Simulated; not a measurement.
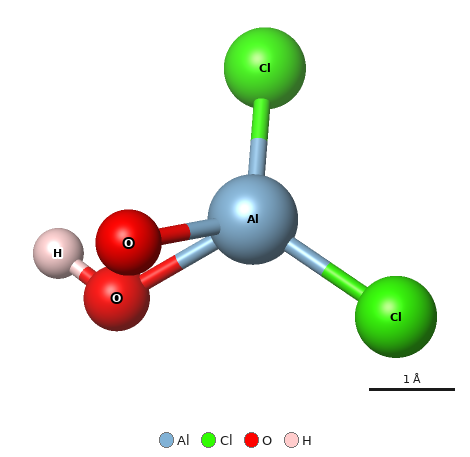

**Figure 1.** The starting structure (ball-and-stick view, seen at a tilt). Sticks mark near contacts.

# AlHCl₂O₂: geometry relaxation

- system: AlHCl₂O₂
- method: RKS PBE0-D4/def2-TZVP

**The program's output**
```
Functional definition: PBE0
  name "PBE0"
  cite "Adamo & Barone, J. Chem. Phys. 110, 6158 (1999) doi:10.1063/1.478522"
  cite "Perdew, Burke & Ernzerhof, Phys. Rev. Lett. 77, 3865 (1996) doi:10.1103/PhysRevLett.77.3865"
  parent pbe
  parameter a = 0.25
  parameter kappa = 0.804
  parameter beta = 0.06672455060314922
  exchange = (1 - a)*pbe_x(kappa = kappa, mu = beta*pi^2/3) + a*exact_x
  correlation = pbe_c(beta = beta)
1161 factors; their error is unknown
mean field evaluation 1: about -35739.4713 eV, gradient 4.1e1 eV
mean field evaluation 2: about -35737.8211 eV, gradient 5.2e1 eV
mean field evaluation 4: about -35742.3578 eV, gradient 3.9e0 eV
mean field evaluation 8: about -35742.3828 eV, gradient 5.0e-2 eV
mean field evaluation 16: about -35742.4747 eV, gradient 5.4e-5 eV
mean field -35742.47471521 eV, -1313.5117186644 hartree, gradient 5.4e-5 eV, S^2 0.000000; 0 other end points of the search recorded, 0 dependent functions left out
the calculation of the forces begins
reference -35742.47474368 eV, -1313.5117197107 hartree; 32, 32 occupied and 147, 147 virtual orbitals, 1161 factors
relax step   1: F+E_penalty+E_count = -35742.61458954 eV  Δ(F+E_penalty+E_count) = +0.000e0 eV  max|allowed force component| = 5.776e-2 eV/Å  Δτ_max = 0.0000 Å  (28 SCF iters, accepted)
these checks for a lower state are left out or cut short: starts, cluster_reference, orbital_swaps, neighbouring_geometries, increment
1161 factors; their error is unknown
mean field -35742.47523067 eV, -1313.5117376072 hartree, gradient 1.1e-5 eV, S^2 0.000000; 0 other end points of the search recorded, 0 dependent functions left out
the calculation of the forces begins
reference -35742.47525913 eV, -1313.5117386531 hartree; 32, 32 occupied and 147, 147 virtual orbitals, 1161 factors
relax step   2: F+E_penalty+E_count = -35742.61521768 eV  Δ(F+E_penalty+E_count) = -6.281e-4 eV  max|allowed force component| = 1.891e-2 eV/Å  Δτ_max = 0.0110 Å  (34 SCF iters, accepted)
these checks for a lower state are left out or cut short: starts, cluster_reference, orbital_swaps, neighbouring_geometries, increment
1161 factors; their error is unknown
mean field -35742.47524172 eV, -1313.5117380133 hartree, gradient 1.1e-5 eV, S^2 0.000000; 0 other end points of the search recorded, 0 dependent functions left out
the calculation of the forces begins
reference -35742.47527018 eV, -1313.5117390593 hartree; 32, 32 occupied and 147, 147 virtual orbitals, 1161 factors
relax step   3: F+E_penalty+E_count = -35742.61523885 eV  Δ(F+E_penalty+E_count) = -2.118e-5 eV  max|allowed force component| = 1.282e-2 eV/Å  Δτ_max = 0.0015 Å  (36 SCF iters, accepted)
these checks for a lower state are left out or cut short: starts, cluster_reference, orbital_swaps, neighbouring_geometries, increment
1161 factors; their error is unknown
mean field evaluation 32: about -35742.3816 eV, gradient 3.8e-1 eV
mean field -35742.47524531 eV, -1313.5117381453 hartree, gradient 1.1e-5 eV, S^2 0.000000; 0 other end points of the search recorded, 0 dependent functions left out
the calculation of the forces begins
reference -35742.47527377 eV, -1313.5117391913 hartree; 32, 32 occupied and 147, 147 virtual orbitals, 1161 factors
relax step   4: F+E_penalty+E_count = -35742.61522664 eV  Δ(F+E_penalty+E_count) = +1.222e-5 eV  max|allowed force component| = 2.082e-2 eV/Å  Δτ_max = 0.0022 Å  (35 SCF iters, rejected (line search))
these checks for a lower state are left out or cut short: starts, cluster_reference, orbital_swaps, neighbouring_geometries, increment
1161 factors; their error is unknown
mean field -35742.47525692 eV, -1313.5117385720 hartree, gradient 1.1e-5 eV, S^2 0.000000; 0 other end points of the search recorded, 0 dependent functions left out
the calculation of the forces begins
reference -35742.47528538 eV, -1313.5117396180 hartree; 32, 32 occupied and 147, 147 virtual orbitals, 1161 factors
relax step   5: F+E_penalty+E_count = -35742.61524977 eV  Δ(F+E_penalty+E_count) = -1.092e-5 eV  max|allowed force component| = 2.763e-3 eV/Å  Δτ_max = 0.0011 Å  (36 SCF iters, accepted)
1161 factors; their error is unknown
mean field evaluation 64: about -35742.4753 eV, gradient 1.6e-3 eV
```

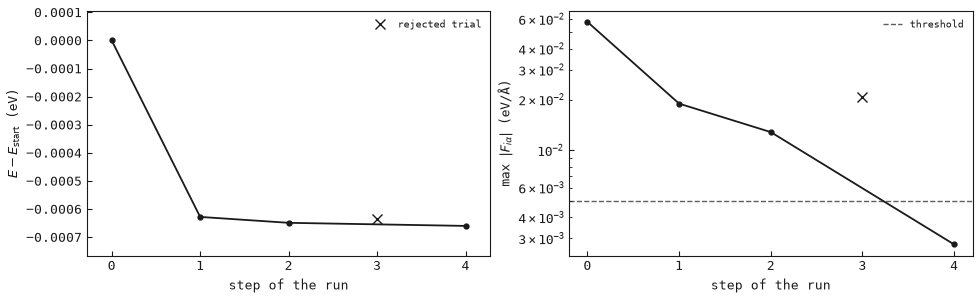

**Figure 2.** Progress of the relaxation, step by step (the first geometry is step 0 here and step 1 in the log). Al1 moves most after the best rigid fit: 0.013 Å. Largest moves by element: Al 0.013 Å, Cl 0.008 Å, O 0.005 Å, H 0.004 Å. Over 4 geometry steps the energy falls by 0.001 eV. The largest force component goes from 0.058 to 0.0028 eV/Å. The line search rejected the trial step at point 3 (counted from 0) and went back. (Atoms are counted from 1 in the order of the input.)

```
mean field -35742.47525692 eV, -1313.5117385720 hartree, gradient 1.1e-5 eV, S^2 0.000000; 1 other end points of the search recorded, 0 dependent functions left out
the calculation of the forces begins
reference -35742.47528538 eV, -1313.5117396180 hartree; 32, 32 occupied and 147, 147 virtual orbitals, 1161 factors
Total energy: -35742.61527824 eV, -1313.5168842604 hartree
Atom 0 at     0.637814    -0.736204     0.395586 Å, force    -0.000345    -0.000075     0.002763 eV/Å
Atom 1 at     0.256811    -1.791745    -1.359763 Å, force    -0.000399    -0.000876    -0.001499 eV/Å
Atom 2 at    -0.328306    -1.259965     2.152837 Å, force     0.000171    -0.000065    -0.000498 eV/Å
Atom 3 at     2.034773     0.329168     0.422084 Å, force     0.001197    -0.000653     0.001428 eV/Å
Atom 4 at     0.827084     1.124151     0.045964 Å, force     0.000374    -0.000656     0.000397 eV/Å
Atom 5 at     1.004171     1.358385    -0.877043 Å, force    -0.000998     0.002326    -0.002592 eV/Å
Dipole moment:     0.022590     0.326714    -0.331632 e Å
```

**Trajectory as extended XYZ (Å, eV, eV/Å), 5 frames, from step=1 to step=5**
```
6
Properties=species:S:1:pos:R:3:forces:R:3 step=1 energy=-35742.61459
Al    0.6267   -0.7305    0.3926    0.0578  -0.0438   0.0068
Cl    0.2617   -1.7979   -1.3608   -0.0161   0.0263   0.0206
Cl   -0.3246   -1.2615    2.1563   -0.0128   0.0111  -0.0172
O     2.0332    0.3242    0.4204   -0.0074  -0.0027  -0.0009
O     0.8300    1.1270    0.0471   -0.0293   0.0074  -0.0085
H     1.0054    1.3625   -0.8759    0.0079   0.0017  -0.0008
6
Properties=species:S:1:pos:R:3:forces:R:3 step=2 energy=-35742.61522
Al    0.6363   -0.7354    0.3949    0.0189  -0.0040   0.0049
Cl    0.2566   -1.7923   -1.3601   -0.0006   0.0018   0.0009
Cl   -0.3272   -1.2601    2.1532   -0.0032   0.0000  -0.0008
O     2.0348    0.3295    0.4234   -0.0107  -0.0139  -0.0025
O     0.8269    1.1230    0.0454   -0.0043   0.0178  -0.0045
H     1.0049    1.3590   -0.8771   -0.0001  -0.0018   0.0019
6
Properties=species:S:1:pos:R:3:forces:R:3 step=3 energy=-35742.61524
Al    0.6375   -0.7359    0.3955    0.0088  -0.0025   0.0026
Cl    0.2567   -1.7919   -1.3597   -0.0001  -0.0008  -0.0010
Cl   -0.3283   -1.2598    2.1528   -0.0002   0.0001  -0.0002
O     2.0354    0.3294    0.4224   -0.0082  -0.0080  -0.0006
O     0.8270    1.1231    0.0457   -0.0005   0.0128  -0.0012
H     1.0041    1.3590   -0.8769    0.0001  -0.0017   0.0003
6
Properties=species:S:1:pos:R:3:forces:R:3 step=4 energy=-35742.61523 accepted=F
Al    0.6384   -0.7366    0.3960   -0.0129   0.0007  -0.0074
Cl    0.2566   -1.7916   -1.3601    0.0015   0.0033   0.0057
Cl   -0.3283   -1.2601    2.1529   -0.0007  -0.0014   0.0015
O     2.0342    0.3290    0.4225    0.0096   0.0118  -0.0026
O     0.8274    1.1253    0.0458   -0.0032  -0.0208   0.0206
H     1.0040    1.3578   -0.8774    0.0057   0.0064  -0.0179
6
Properties=species:S:1:pos:R:3:forces:R:3 step=5 energy=-35742.61525
Al    0.6378   -0.7362    0.3956   -0.0003  -0.0001   0.0028
Cl    0.2568   -1.7917   -1.3598   -0.0004  -0.0009  -0.0015
Cl   -0.3283   -1.2600    2.1528    0.0002  -0.0001  -0.0005
O     2.0348    0.3292    0.4221    0.0012  -0.0007   0.0014
O     0.8271    1.1242    0.0460    0.0004  -0.0007   0.0004
H     1.0042    1.3584   -0.8770   -0.0010   0.0023  -0.0026
```

This output came from the following input.

**Input file**
```yaml
crystal:
  periodic: [false, false, false]
  atoms:
    - {symbol: Al, position_ang: [0.626720, -0.730545, 0.392567]}
    - {symbol: Cl, position_ang: [0.261693, -1.797904, -1.360769]}
    - {symbol: Cl, position_ang: [-0.324633, -1.261454, 2.156290]}
    - {symbol: O, position_ang: [2.033178, 0.324208, 0.420376]}
    - {symbol: O, position_ang: [0.830038, 1.126960, 0.047128]}
    - {symbol: H, position_ang: [1.005351, 1.362526, -0.875927]}
basis:
  gaussian: {orbitals: def2-TZVP}
hamiltonian: {xc: pbe0, dispersion: d4}
relax: {f_tol: 0.005, max_steps: 200}
```

Run as:
```bash
dft run in.yaml --threads 4 --pin off --events-out ev --progress --plain --max-ram 9574MiB
```

**Key numbers**

| quantity | value |
| --- | --- |
| outcome | converged |
| total energy | −35742.6153 eV |
| mean-field energy | −35742.4753 eV |
| dispersion energy | −0.1400 eV |
| SCF solution under orbital rotations | stable |
| largest force (length of the vector) at the end | 0.004 eV/Å |
| dipole moment | 2.24 D |
| hardware | 4 threads of Intel Xeon @ 2.50GHz, 180 GiB of memory available, shared host |
| wall time | 32 s (CPU time 1.8 min) |
| peak memory | 0.5 GiB |
